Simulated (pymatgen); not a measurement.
# From powder lines to a crystal structure

A compound of rubidium and chlorine in the ratio 1 : 1, with a density of 2.86 g/cm³, gives this powder pattern with X-rays of 0.3542 Å. What is its structure?

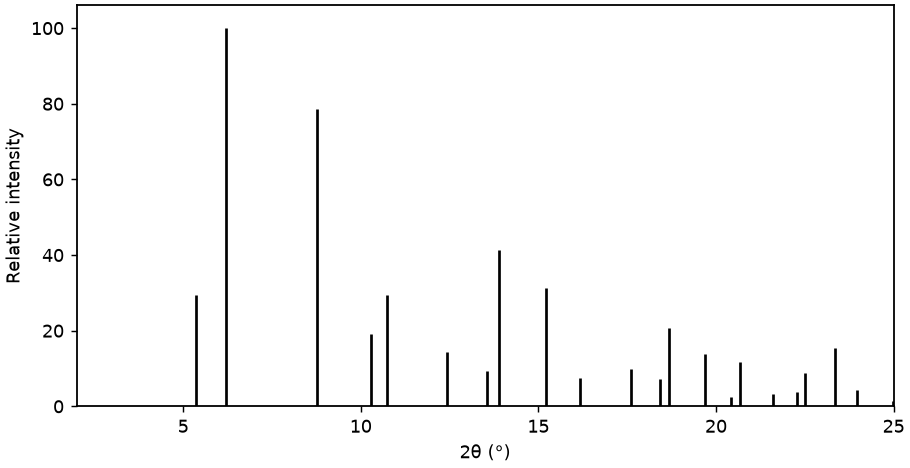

## Solution

1. With X-rays of 0.3542 Å the first seven lines stand at 2θ = 5.37°, 6.20°, 8.78°, 10.29°, 10.75°, 12.42° and 13.54°. Their sin² θ stand to each other as 3, 4, 8, 11, 12, 16 and 19, sums of three squares. Only lines with all indices odd or all even occur, so the lattice is face-centred cubic, with a = 6.548 Å.
2. A formula unit weighs 120.9 g/mol. With the density of 2.86 g/cm³ the cell holds ρa³N_A/M = 4.00 of them, so four.
3. Four rubidium atoms on a face-centred lattice leave two likely places for the four chlorine atoms: halfway along the edges (rock salt) or at a quarter of the cell's diagonals (zinc blende). In rock salt the two kinds scatter in phase for (200) and in opposite phase for (111); in zinc blende it is (200) that they weaken. Counting electrons, (200) should have about 4.1 times the intensity of (111) in rock salt and 0.14 times in zinc blende. The pattern shows 3.4, so it is rock salt.

RbCl has the rock salt structure, space group Fm3̄m, a = 6.548 Å. Each atom has six neighbours of the other kind at a/2 = 3.27 Å. (The pattern is a simulation.)

Run time: 3.1 s on 1 thread of Arm Neoverse N1, shared host (pymatgen, X-ray powder pattern, RbCl).
